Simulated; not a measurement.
**CaZnC2O6 (R-3): Ca_C, q = −1**

How does the lattice of CaZnC2O6 (R-3) respond to Ca_C at charge −1, and which states lie at the filling edge? The model is a cell of 80 host atoms with 1 C taken out and 1 Ca put in.

Main program and level: unnamed code; plane-wave PAW DFT, PBEsol; relaxation and single points of a defect supercell at fixed charge in a uniform background.

## 1. The starting structure

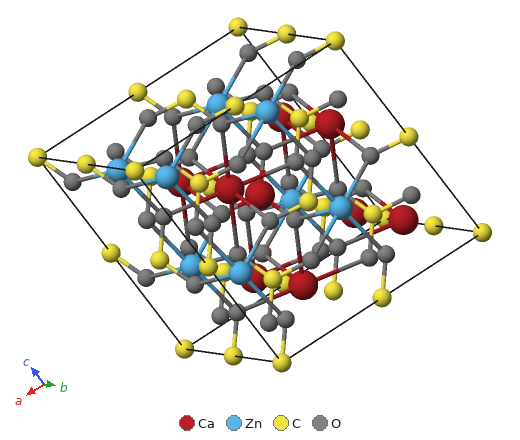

The starting structure, seen slightly off an axis (calcium red, zinc blue, carbon yellow, oxygen grey). Bonds to atoms that aren't drawn are left out. Some periodic images of atoms are drawn too.

The cell holds 80 atoms: 9 Ca, 8 Zn, 15 C and 48 O. Cell: a = 11.991 Å, b = 11.991 Å, c = 11.991 Å, α = 47.3°, β = 47.3°, γ = 47.3°. It derives from CaZnC2O6 (space group R-3). Nearest the centre at fractional (0.379, 0.379, 0.879): Ca13 at 0.00 Å, O57 at 1.29 Å, O35 at 1.29 Å, O6 at 1.29 Å, Zn32 at 3.03 Å, Zn52 at 3.03 Å, Zn2 at 3.03 Å, O58 at 3.07 Å. The cell carries charge −1.

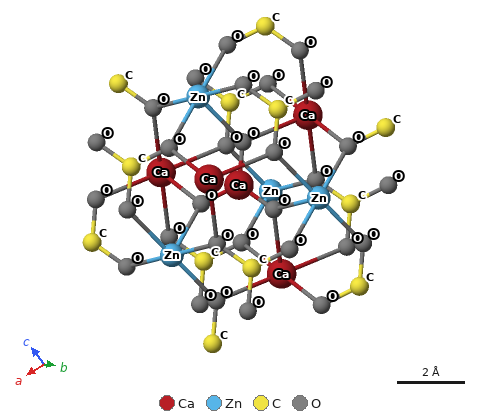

The atoms within 5 Å of the centre.

Coordinates:

```xyz
80
Lattice="4.8097 2.7769 10.6271 -4.8097 2.7769 10.6271 0.0000 -5.5538 10.6271" Properties=species:S:1:pos:R:3 pbc="T T T"
Ca    0.0000    0.0000    0.0000
Zn    0.0000    0.0000    7.9703
C     0.0000    0.0000   12.0786
C     0.0000    0.0000    3.8620
O     1.6693   -0.3290    6.7419
O    -0.5497    1.6101    6.7419
O    -1.1195   -1.2811    6.7419
O    -1.6693    0.3290    9.1987
O     0.5497   -1.6101    9.1987
O     1.1195    1.2811    9.1987
Ca    0.0000   -2.7769    5.3136
Zn    0.0000   -2.7769   13.2839
Ca    0.0000   -2.7769   17.3922
C     0.0000   -2.7769    9.1756
O     1.6693   -3.1059   12.0555
O    -0.5497   -1.1668   12.0555
O    -1.1195   -4.0580   12.0555
O    -1.6693   -2.4479   14.5123
O     0.5497   -4.3870   14.5123
O     1.1195   -1.4957   14.5123
Ca   -2.4049    1.3884    5.3136
Zn   -2.4049    1.3884   13.2839
C    -2.4049    1.3884   17.3922
C    -2.4049    1.3884    9.1756
O    -0.7356    1.0595   12.0555
O    -2.9546    2.9986   12.0555
O    -3.5244    0.1073   12.0555
O    -4.0741    1.7174   14.5123
O    -1.8551   -0.2217   14.5123
O    -1.2853    2.6696   14.5123
Ca   -2.4049   -1.3884   10.6271
Zn   -2.4049   -1.3884   18.5974
C    -2.4049   -1.3884   22.7057
C    -2.4049   -1.3884   14.4891
O    -0.7356   -1.7174   17.3690
O    -2.9546    0.2217   17.3690
O    -3.5244   -2.6696   17.3690
O    -4.0741   -1.0595   19.8258
O    -1.8551   -2.9986   19.8258
O    -1.2853   -0.1073   19.8258
Ca    2.4049    1.3884    5.3136
Zn    2.4049    1.3884   13.2839
C     2.4049    1.3884   17.3922
C     2.4049    1.3884    9.1756
O     4.0741    1.0595   12.0555
O     1.8551    2.9986   12.0555
O     1.2853    0.1073   12.0555
O     0.7356    1.7174   14.5123
O     2.9546   -0.2217   14.5123
O     3.5244    2.6696   14.5123
Ca    2.4049   -1.3884   10.6271
Zn    2.4049   -1.3884   18.5974
C     2.4049   -1.3884   22.7057
C     2.4049   -1.3884   14.4891
O     4.0741   -1.7174   17.3690
O     1.8551    0.2217   17.3690
O     1.2853   -2.6696   17.3690
O     0.7356   -1.0595   19.8258
O     2.9546   -2.9986   19.8258
O     3.5244   -0.1073   19.8258
Ca    0.0000    2.7769   10.6271
Zn    0.0000    2.7769   18.5974
C     0.0000    2.7769   22.7057
C     0.0000    2.7769   14.4891
O     1.6693    2.4479   17.3690
O    -0.5497    4.3870   17.3690
O    -1.1195    1.4957   17.3690
O    -1.6693    3.1059   19.8258
O     0.5497    1.1668   19.8258
O     1.1195    4.0580   19.8258
Ca    0.0000    0.0000   15.9407
Zn    0.0000    0.0000   23.9110
C     0.0000    0.0000   28.0193
C     0.0000    0.0000   19.8027
O     1.6693   -0.3290   22.6826
O    -0.5497    1.6101   22.6826
O    -1.1195   -1.2811   22.6826
O    -1.6693    0.3290   25.1394
O     0.5497   -1.6101   25.1394
O     1.1195    1.2811   25.1394
```

Screening for the image-charge correction: ε∞ = (3.38, 3.38, 2.61), ε0 = (10.54, 10.54, 8.61), from a response run on this crystal (DFPT, PBEsol) at that run's own cell.

The cell's shortest repeat is 9.6 Å.

Spin is on, and the cell's moment is fixed at 1 μB.

## 2. Relaxation, PBEsol

Each atom starts 0.05 Å or so off its site in a random direction: a symmetric start keeps its symmetry, and would miss off-centre moves and Jahn–Teller distortions. Forces are taken at one point at (¼, ¼, ¼). The cell holds 1 electron more than the neutral one, with a uniform background that keeps it neutral on the whole. The electron count is odd, so at least one spin is unpaired; this run locks the moment at 1 μB.

A first try with fixed occupations did not converge (131 cycles in all, 6.2 min). This run has a Fermi–Dirac width of 0.01 eV.

Contents of qm1_M1.relax_smeared/input.yaml:

```yaml
crystal:
  lattice:
    - [2.40485163, 1.38844172, 5.31355129]
    - [-2.40485163, 1.38844172, 5.31355129]
    - [0.0, -2.77688349, 5.31355127]
  atoms:
    - { symbol: Ca, position: [0.0, 0.0, 0.0] }
    - { symbol: Zn, position: [0.5, 0.5, 0.5] }
    - { symbol: C, position: [0.75772416, 0.75772416, 0.75772416] }
    - { symbol: C, position: [0.24227584, 0.24227584, 0.24227584] }
    - { symbol: O, position: [0.73051136, 0.03638481, 0.50192049] }
    - { symbol: O, position: [0.50192049, 0.73051136, 0.03638481] }
    - { symbol: O, position: [0.03638481, 0.50192049, 0.73051136] }
    - { symbol: O, position: [0.26948864, 0.96361519, 0.49807951] }
    - { symbol: O, position: [0.49807951, 0.26948864, 0.96361519] }
    - { symbol: O, position: [0.96361519, 0.49807951, 0.26948864] }
  supercell: [2, 2, 2]
  defects: [{ substitution: { at: 12, symbol: Ca } }]
total_charge: -1
basis:
  ecutwfc: 420
  xc_grid: 2
hamiltonian:
  xc: pbesol
kpoints:
  mp_grid: { grid: [1, 1, 1], shift: [0.25, 0.25, 0.25] }
magnetization:
  spin_polarized: true
  initial_magnetization: 1
  spin_locking: { lock_magnetization: hard }
scf:
  occupations: { method: fermi_dirac, width: 0.01 }
  max_iter: 60
output:
  forces: true
  charged_corrections: { epsilon: [3.38, 3.38, 2.61], static_epsilon: [10.54, 10.54, 8.61] }
relax:
  f_tol: 0.02
  max_steps: 80
  random_displacement: { amplitude: 0.05, seed: 680 }
checkpoint:
  write: "../qm1_M1.relax_smeared.run"
  compress: false
  write_wavefunctions: true
  write_every: 100000
```

Launch:

```console
$ dft run input.yaml --threads 4 --pin off --max-ram 7536MiB --backend cpu --events-out ev --progress --plain --runs-dir out
```

Numbers of over 12 decimals in the logs are rounded to 6 here.

Output:

```text
[... repeated set-up lines and file paths are left out, and long positions are rounded to six places ...]
Engine: dft, aarch64-unknown-linux-gnu
Pseudopotentials: kind: paw
Pseudopotential: Ca, paw, valence charge 10, recommended cutoff 420 eV (normal), Ca.paw
Pseudopotential: Zn, paw, valence charge 12, recommended cutoff 420 eV (normal), Zn.paw
Pseudopotential: C, paw, valence charge 4, recommended cutoff 420 eV (normal), C.paw
Pseudopotential: O, paw, valence charge 6, recommended cutoff 420 eV (normal), O.paw
Functional definition: PBEsol
  exchange = pbesol_x
  correlation = pbesol_c
Crystal: 80 atoms, lattice volume = 851.613 Å³
Basis set: ecut = 420 eV, 16631 PW (Γ), exchange–correlation on 162×162×162 points (8 copies of the dense FFT grid, shifted against one another)
Bands: 348, of which v1, the nominal top of the filled ones, is band 268 counted from 1 (267 counted from 0)
Symmetry: 1 space group operations
k-points: 1
Non-local potential: Ca, projectors of the file, l = 0: 3, l = 1: 2, l = 2: 2
Non-local potential: Zn, projectors of the file, l = 0: 2, l = 1: 2, l = 2: 3, l = 3: 1
Non-local potential: C, projectors of the file, l = 0: 2, l = 1: 2, l = 2: 1
Non-local potential: O, projectors of the file, l = 0: 2, l = 1: 2, l = 2: 1
PAW form: soft (Blöchl's): semilocal exchange-correlation on the pseudo side does not see the compensation charge
PAW frozen core: Ca, regenerated for the run's functional, and the local potential with it (the file was generated under x = pbe(κ = 0.804, μ = 0.219515), c = pbe(β = 0.066725))
PAW frozen core: Zn, regenerated for the run's functional, and the local potential with it (the file was generated under x = pbe(κ = 0.804, μ = 0.219515), c = pbe(β = 0.066725))
PAW frozen core: C, regenerated for the run's functional, and the local potential with it (the file was generated under x = pbe(κ = 0.804, μ = 0.219515), c = pbe(β = 0.066725))
PAW frozen core: O, regenerated for the run's functional, and the local potential with it (the file was generated under x = pbe(κ = 0.804, μ = 0.219515), c = pbe(β = 0.066725))
PAW one-centre angular grid: Ca, 110 points (default); XC on 64 Gauss nodes
PAW one-centre angular grid: Zn, 590 points (default); XC on 64 Gauss nodes
PAW one-centre angular grid: C, 110 points (default); XC on 64 Gauss nodes
PAW one-centre angular grid: O, 110 points (default); XC on 64 Gauss nodes
Initial density: superposition of atomic densities (chi_scale 0.1, normalization cell, long waves kept (reshape's long-wave potential 0.53 eV rms))
Starting moments: Σ|m| = 1 μB on 80 of 80 sites
Initial wavefunctions: pseudopotential atomic-orbital guess
Functional: x = pbesol(κ = 0.804, μ = 0.123457), c = pbesol(β = 0.046)
SCF iter   1: F=—  HF=-73070.288361 eV  |F-HF|=—  |Δ(HF+E_count)|=         —  Δρ=6.69e-2 (↑6.56e-2 ↓6.69e-2)  dr2=2.49e2  dr2_m=2.85e-1  M=1.000 μB ∫|m|=1.045 μB  β_m=0.30  ethr=3.10e-3  ⟨swp⟩=8.0  Hψ=3972  notcnv=0  defer=74
preconditioner: auto → Resta (q_TF=auto, 2.525 Å⁻¹)  ε∞=4.8  [insulator: Δε(μ)=0.126 eV  Ē_g=14.770 eV  σ=0.010 eV  W_gap=1.00  n_scr=218 (ndim 8)  ℏωp=28.8 eV  f_vac=0.000  D(μ)=0.36/eV (n_scr^D=0)  ε∞_Penn≈4.8]
spin=Collinear: Resta preconditioning applied to the charge; magnetization (m = ρ↑ − ρ↓) channel mixes plain (no charge-response kernel on spin).
SCF iter   2: F=—  HF=-73022.245019 eV  |F-HF|=—  |Δ(HF+E_count)|=    4.80e1  Δρ=3.93e-2 (↑3.93e-2 ↓3.76e-2)  dr2=7.50e1  dr2_m=3.70e-1  M=1.000 μB ∫|m|=1.093 μB  β_m=0.45  ethr=3.10e-3  ⟨swp⟩=3.0  Hψ=1358  notcnv=0  defer=150
SCF iter   3: F=—  HF=-73001.108003 eV  |F-HF|=—  |Δ(HF+E_count)|=    2.11e1  Δρ=1.54e-2 (↑1.52e-2 ↓1.54e-2)  dr2=1.02e1  dr2_m=1.44e-2  M=1.000 μB ∫|m|=1.172 μB  β_m=0.52  ethr=3.10e-3  ⟨swp⟩=3.5  Hψ=1364  notcnv=0  defer=148
SCF iter   4: F=—  HF=-72999.100540 eV  |F-HF|=—  |Δ(HF+E_count)|=    2.01e0  Δρ=1.77e-2 (↑1.77e-2 ↓1.19e-2)  dr2=1.28e1  dr2_m=2.33e-1  M=1.000 μB ∫|m|=1.044 μB  β_m=0.76  ethr=1.90e-3  ⟨swp⟩=4.0  Hψ=1298  notcnv=0  defer=142
SCF iter   5: F=—  HF=-73001.533300 eV  |F-HF|=—  |Δ(HF+E_count)|=    2.43e0  Δρ=1.87e-2 (↑1.87e-2 ↓1.36e-2)  dr2=1.48e1  dr2_m=2.73e-1  M=1.000 μB ∫|m|=1.098 μB  β_m=0.57  ethr=1.90e-3  ⟨swp⟩=3.0  Hψ=1368  notcnv=0  defer=142
SCF iter   6: F=—  HF=-72999.868426 eV  |F-HF|=—  |Δ(HF+E_count)|=    1.66e0  Δρ=1.40e-2 (↑1.40e-2 ↓9.38e-3)  dr2=9.27e0  dr2_m=2.00e-1  M=1.000 μB ∫|m|=1.098 μB  β_m=0.75  ethr=1.90e-3  ⟨swp⟩=2.0  Hψ=995  notcnv=0  defer=145
SCF iter   7: F=—  HF=-72998.780727 eV  |F-HF|=—  |Δ(HF+E_count)|=    1.09e0  Δρ=8.87e-3 (↑8.87e-3 ↓5.89e-3)  dr2=4.41e0  dr2_m=6.26e-2  M=1.000 μB ∫|m|=1.079 μB  β_m=0.74  ethr=1.73e-3  ⟨swp⟩=2.0  Hψ=810  notcnv=0  defer=148
SCF iter   8: F=—  HF=-72998.385854 eV  |F-HF|=—  |Δ(HF+E_count)|=   3.95e-1  Δρ=6.69e-3 (↑6.69e-3 ↓2.29e-3)  dr2=7.04e-1  dr2_m=9.07e-2  M=1.000 μB ∫|m|=1.042 μB  β_m=0.87  ethr=8.25e-4  ⟨swp⟩=2.5  Hψ=822  notcnv=0  defer=142
SCF iter   9: F=—  HF=-72998.361519 eV  |F-HF|=—  |Δ(HF+E_count)|=   2.43e-2  Δρ=4.55e-3 (↑4.55e-3 ↓3.68e-3)  dr2=8.25e-1  dr2_m=6.02e-2  M=1.000 μB ∫|m|=1.050 μB  β_m=0.93  ethr=1.32e-4  ⟨swp⟩=2.5  Hψ=705  notcnv=0  defer=142
SCF iter  10: F=—  HF=-72998.368572 eV  |F-HF|=—  |Δ(HF+E_count)|=   7.05e-3  Δρ=1.88e-3 (↑1.88e-3 ↓1.49e-3)  dr2=1.83e-1  dr2_m=5.57e-3  M=1.000 μB ∫|m|=1.140 μB  β_m=0.87  ethr=1.32e-4  ⟨swp⟩=3.0  Hψ=589  notcnv=0  defer=142
SCF iter  11: F=—  HF=-72998.369914 eV  |F-HF|=—  |Δ(HF+E_count)|=   1.34e-3  Δρ=3.45e-3 (↑1.76e-3 ↓3.45e-3)  dr2=1.04e-1  dr2_m=4.35e-2  M=1.000 μB ∫|m|=1.741 μB  β_m=0.31  ethr=3.41e-5  ⟨swp⟩=4.0  Hψ=1089  notcnv=0  defer=142
SCF iter  12: F=—  HF=-72998.393077 eV  |F-HF|=—  |Δ(HF+E_count)|=   2.32e-2  Δρ=4.41e-3 (↑2.25e-3 ↓4.41e-3)  dr2=1.76e-1  dr2_m=6.84e-2  M=1.000 μB ∫|m|=2.266 μB  β_m=0.84  ethr=1.94e-5  ⟨swp⟩=3.0  Hψ=1122  notcnv=0  defer=142
SCF iter  13: F=-72997.791400 eV  HF=-72998.445313 eV  |F-HF|=6.54e-1  |Δ(HF+E_count)|=   5.22e-2  Δρ=4.50e-3 (↑4.50e-3 ↓1.81e-3)  dr2=6.84e-1  dr2_m=3.20e-2  M=1.000 μB ∫|m|=2.209 μB  β_m=0.57  ethr=1.94e-5  ⟨swp⟩=4.0  Hψ=1139  notcnv=0  defer=142  recentre
SCF iter  14: F=-72998.380814 eV  HF=-72998.426103 eV  |F-HF|=4.53e-2  |Δ(HF+E_count)|=   1.92e-2  Δρ=2.01e-3 (↑1.07e-3 ↓2.01e-3)  dr2=5.65e-2  dr2_m=1.25e-2  M=1.000 μB ∫|m|=2.643 μB  β_m=0.57  ethr=1.94e-5  ⟨swp⟩=3.0  Hψ=1218  notcnv=0  defer=142
SCF iter  15: F=-72998.397169 eV  HF=-72998.428071 eV  |F-HF|=3.09e-2  |Δ(HF+E_count)|=   1.97e-3  Δρ=9.12e-4 (↑9.12e-4 ↓5.44e-4)  dr2=3.34e-2  dr2_m=1.79e-3  M=1.000 μB ∫|m|=2.698 μB  β_m=0.73  ethr=1.06e-5  ⟨swp⟩=3.5  Hψ=1254  notcnv=0  defer=142
[...]
SCF iter   5: F=—  HF=-73032.597020 eV  |F-HF|=—  |Δ(HF+E_count)|=   6.33e-4  Δρ=2.41e-3 (↑1.84e-4 ↓2.41e-3)  dr2=6.39e-2  dr2_m=1.12e-2  M=1.000 μB ∫|m|=1.113 μB  β_m=0.56  ethr=5.25e-6  ⟨swp⟩=2.0  Hψ=930  notcnv=0  defer=148  recentre
SCF iter   6: F=—  HF=-73032.595673 eV  |F-HF|=—  |Δ(HF+E_count)|=   1.35e-3  Δρ=4.06e-4 (↑2.01e-4 ↓4.06e-4)  dr2=1.71e-3  dr2_m=2.08e-4  M=1.000 μB ∫|m|=1.112 μB  β_m=0.45  ethr=5.25e-6  ⟨swp⟩=2.0  Hψ=735  notcnv=0  defer=148
SCF iter   7: F=—  HF=-73032.595460 eV  |F-HF|=—  |Δ(HF+E_count)|=   2.13e-4  Δρ=2.28e-4 (↑5.02e-5 ↓2.28e-4)  dr2=4.60e-4  dr2_m=1.03e-4  M=1.000 μB ∫|m|=1.111 μB  β_m=0.64  ethr=3.20e-7  ⟨swp⟩=2.0  Hψ=1048  notcnv=0  defer=148
SCF iter   8: F=—  HF=-73032.595460 eV  |F-HF|=—  |Δ(HF+E_count)|=   2.25e-7  Δρ=2.47e-4 (↑3.50e-5 ↓2.47e-4)  dr2=5.67e-4  dr2_m=1.31e-4  M=1.000 μB ∫|m|=1.111 μB  β_m=0.57  ethr=8.60e-8  ⟨swp⟩=1.5  Hψ=735  notcnv=0  defer=148
SCF iter   9: F=—  HF=-73032.595488 eV  |F-HF|=—  |Δ(HF+E_count)|=   2.81e-5  Δρ=4.34e-4 (↑8.21e-6 ↓4.34e-4)  dr2=1.97e-3  dr2_m=3.69e-4  M=1.000 μB ∫|m|=1.111 μB  β_m=0.74  ethr=8.60e-8  ⟨swp⟩=2.0  Hψ=734  notcnv=0  defer=148  recentre
SCF iter  10: F=—  HF=-73032.595448 eV  |F-HF|=—  |Δ(HF+E_count)|=   4.00e-5  Δρ=2.52e-4 (↑5.28e-6 ↓2.52e-4)  dr2=6.68e-4  dr2_m=1.24e-4  M=1.000 μB ∫|m|=1.111 μB  β_m=0.87  ethr=8.60e-8  ⟨swp⟩=1.5  Hψ=549  notcnv=0  defer=148
SCF iter  11: F=—  HF=-73032.595433 eV  |F-HF|=—  |Δ(HF+E_count)|=   1.47e-5  Δρ=9.12e-5 (↑6.49e-6 ↓9.12e-5)  dr2=8.96e-5  dr2_m=1.56e-5  M=1.000 μB ∫|m|=1.111 μB  β_m=0.93  ethr=8.60e-8  ⟨swp⟩=2.0  Hψ=739  notcnv=0  defer=148
SCF iter  12: F=—  HF=-73032.596375 eV  |F-HF|=—  |Δ(HF+E_count)|=   9.42e-4  Δρ=3.55e-5 (↑3.42e-6 ↓3.55e-5)  dr2=1.42e-5  dr2_m=2.32e-6  M=1.000 μB ∫|m|=1.111 μB  β_m=0.78  ethr=1.67e-8  ⟨swp⟩=1.5  Hψ=623  notcnv=0  defer=148
SCF iter  13: F=—  HF=-73032.596374 eV  |F-HF|=—  |Δ(HF+E_count)|=   3.57e-7  Δρ=1.40e-5 (↑2.40e-6 ↓1.40e-5)  dr2=2.33e-6  dr2_m=3.24e-7  M=1.000 μB ∫|m|=1.111 μB  β_m=0.54  ethr=2.66e-9  ⟨swp⟩=2.0  Hψ=661  notcnv=0  defer=148
iter 14 did not close the SCF: its close was put off for a magnetic moment that had not settled (scf_convergence_deferred on its scf_iter line)
SCF iter  14: F=-73032.596374 eV  HF=-73032.596374 eV  |F-HF|=2.52e-8  |Δ(HF+E_count)|=   1.55e-7  Δρ=1.51e-6 (↑6.09e-7 ↓1.51e-6)  dr2=2.74e-8  dr2_m=3.69e-9  M=1.000 μB ∫|m|=1.111 μB  β_m=0.55  ethr=1.87e-11  ⟨swp⟩=3.0  Hψ=2148  notcnv=0
SCF iter  15: F=-73032.596374 eV  HF=-73032.596374 eV  |F-HF|=3.64e-9  |Δ(HF+E_count)|=   2.50e-9  Δρ=6.73e-7 (↑2.33e-7 ↓6.73e-7)  dr2=5.40e-9  dr2_m=8.02e-10  M=1.000 μB ∫|m|=1.111 μB  ethr=5.13e-12  ⟨swp⟩=1.0  Hψ=1625  notcnv=0
SCF 39 converged in 15 iterations: F = -73032.596374 eV  dr2 = 5.40e-9
relax step  39: F+E_penalty+E_count = -73032.59637414 eV  Δ(F+E_penalty+E_count) = -4.422e-4 eV  max|allowed force component| = 1.734e-2 eV/Å  Δτ_max = 0.0116 Å  (15 SCF iters, accepted)
NSCF: frozen V_eff on 1 k-points
the band table was solved once a step of the walk had ended and its energy, with any forces and stress, was formed, with the checks that follow a solve (2710 applications of the Hamiltonian). They found nothing against the state; [...]
SCF converged after 15 iterations
Stability checked in part: among states of this total moment the steps that led to this state did not find it unstable. No probe was made; neither looks for a lower state of another moment (fixed_total_moment; see scf.lower_state_search)
Magnetization: 1.0000 μB (268.0000 up, 267.0000 down)
Absolute magnetization: 1.1170 μB (∫|ρ↑−ρ↓|, with the PAW one-centre terms)
Spin contamination: 0.0030 ħ² per cell (⟨S²⟩ above its minimum at these occupations)
Per-site moments (μB) at R_I (Å): [(1.4461736911565925e-5, 0.965171), (0.014218, 0.785770), (-3.6375901130955145e-6, 0.530515), [... 77 left out ...]
Free energy (F): -73032.596374 eV
Harris-Foulkes:  -73032.596374 eV  (|F-HF|=3.64e-9)
Internal energy: -73032.594710 eV  (E = F + TS)
E sigma→0 (E₀):  -73032.595542 eV
Entropy (-TS):   -0.001664 eV (-0.021 meV/atom)
Fermi energy:    6.374691 (↑ 7.987478, ↓ 6.374691) eV
--- Per-component energies (eV) ---
  E_band       = -1916.687638
  E_kinetic    = 13356.545566
  E_local      = -40046.803265  (includes V_loc(G=0)·N_el)
  E_nonlocal   = 8305.680401
  E_hartree    = 14728.529478
  E_xc         = -6500.281016
  E_vxc        = -7304.545841  (∫ρ·V_xc dr)
  E_paw        = -30677.375048  (= ΣΔE_a)
  E_vpaw       = -5684.739479  (= ΣTr[D̂ρ^β])
  E_aug_tail   = 0.115717  (compensation charges beyond the density's cutoff)
  E_ewald      = -32208.464858
  E_core_change = 9.458315  (= ΣΔE_core)
  E_smearing   = -0.001664  (= −TS)
  E_closure    = 0.000000  (closes the sum)
  E_deformation_potential = -14.530393  (in the stress; not in F)
  Σ components = -73032.596374   (vs F -73032.596374, Δ=0.00e0)
--- Forces (eV/Å), atoms counted from 1 ---
  atom   1  Ca     0.00038475     0.00155845    -0.00007658
  atom   2  Zn     0.00302960     0.00303674     0.00183542
  [... 3 atoms left out ...]
  atom   6  O      0.00293806    -0.00230051    -0.00183805
  [... 3 atoms left out ...]
  atom  10  O     -0.00329048    -0.00206512     0.00329410
  [... 2 atoms left out ...]
  atom  13  Ca    -0.00168963     0.00163140    -0.00016157
  [... 18 atoms left out ...]
  atom  32  Zn    -0.00013585    -0.00097065     0.00098918
  [... 2 atoms left out ...]
  atom  35  O      0.00231042    -0.00159369     0.00115165
  [... 3 atoms left out ...]
  atom  39  O     -0.00444203    -0.00419637     0.00275911
  [... 12 atoms left out ...]
  atom  52  Zn    -0.00491062     0.00035984    -0.00323192
  [... 4 atoms left out ...]
  atom  57  O      0.00360205     0.00238179     0.00208310
  atom  58  O     -0.00066441     0.00370047     0.00683781
  [... 22 atoms left out ...]
  max |Σ_I F_I| component: 6.43e-5 eV/Å
--- Charged-cell corrections in eV (Makov–Payne, q = -1.000 e, ε = [10.540, 10.540, 8.610]) ---
  F (periodic)     = -73032.596374  (uncorrected; the corrections below are reported, never added to it)
  E_corr1          = +0.214984  (monopole, q²α_M/2ε̄L, of the cell on which ε is isotropic)
  F Makov-Payne    = -73032.381391  (F + E_corr1; no measured alignment; for a localised charge, not one spread in a band: unchecked)
  no potential alignment in this run, which stands beside a crystal: run the host's input off dft write-host-input, and read the two finished runs by dft place-levels (neither reads a slab, a wire or a sheet, whose cell leaves a vacuum)
--- Band table (eV) ---
  k-point 0 ↑: bands = ["-32.3890", "-32.3500", "-32.3043", "-32.3027", [... 340 left out ...] "15.5112", "15.7647", "15.8279", "15.9152"]
  k-point 0 ↓: bands = ["-32.3890", "-32.3499", "-32.3043", "-32.3027", [... 340 left out ...] "15.5214", "15.7710", "15.8367", "15.9278"]
--- Relaxed structure (39 steps of the walk, 36 accepted, 0 SCFs on fresh bases) ---
  F+E_penalty+E_count = -73032.59637414 eV   max|allowed force component| = 1.734e-2 eV/Å
  atoms:
    - { symbol: Ca, position: [-0.003020, -0.011680, 0.011535] }
    - { symbol: Zn, position: [0.229704, 0.225084, 0.272451] }
    [... 3 atoms left out ...]
    - { symbol: O, position: [0.252644, 0.281572, 0.068034] }
    [... 3 atoms left out ...]
    - { symbol: O, position: [0.500822, 0.251586, 0.126421] }
    [... 2 atoms left out ...]
    - { symbol: Ca, position: [0.405353, 0.409717, 0.919321] }
    [... 18 atoms left out ...]
    - { symbol: Zn, position: [0.231585, 0.769171, 0.729215] }
    [... 2 atoms left out ...]
    - { symbol: O, position: [0.296123, 0.563131, 0.748100] }
    [... 3 atoms left out ...]
    - { symbol: O, position: [0.250632, 0.625873, 0.998875] }
    [... 12 atoms left out ...]
    - { symbol: Zn, position: [0.764618, 0.236866, 0.729111] }
    [... 4 atoms left out ...]
    - { symbol: O, position: [0.559013, 0.253122, 0.788735] }
    - { symbol: O, position: [0.621247, 0.499897, 0.750641] }
    [... 22 atoms left out ...]
```

The job ended after 36 min (4 threads of Arm Neoverse V1, shared host; peak memory 3.5 GiB).

(Part 1 of 2 ends here.)

[Logs are printed without paths, hosts, clocks, repeated set-up lines and the standing remarks that a program may print on its own settings, such as how far it seeks lower states.]

[Hosts, paths, dates, database ids (printed as entryN), source tags and the programs' standing remarks are cut or masked in the printed files.]

[A defect's name tells the site on which it was built; relaxed atoms can leave that site.]

[For some hosts the program warned that the k-mesh of the response run may be too coarse for force constants and the static dielectric constant; such warnings are not shown here.]
